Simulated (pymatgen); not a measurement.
# Powder pattern of In₂Pt

Damiaoite (In₂Pt) (space group Fm3̄m, No. 225); a = 6.364 Å. This is a computed pattern, not a measured one: kinematic neutron intensities for neutrons of 2.41 Å from 10° to 80°, with the atoms at rest, nuclear scattering alone. Lines under 0.5 % of the strongest are left out.

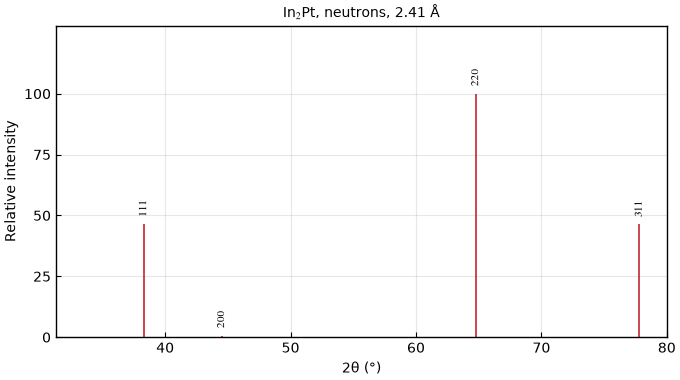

(220) dominates at 2θ = 64.76° (d = 2.250 Å). The next strongest, (111) at 38.29°, reaches 47 % of it. Three lines reach a fifth of the strongest: (111), (220) and (311). (220) gathers 12 equivalent planes, which helps it to its height in a powder.

Run time: 1.7 s on 1 thread of Arm Neoverse V2, shared host (pymatgen, neutron powder pattern, In2Pt).
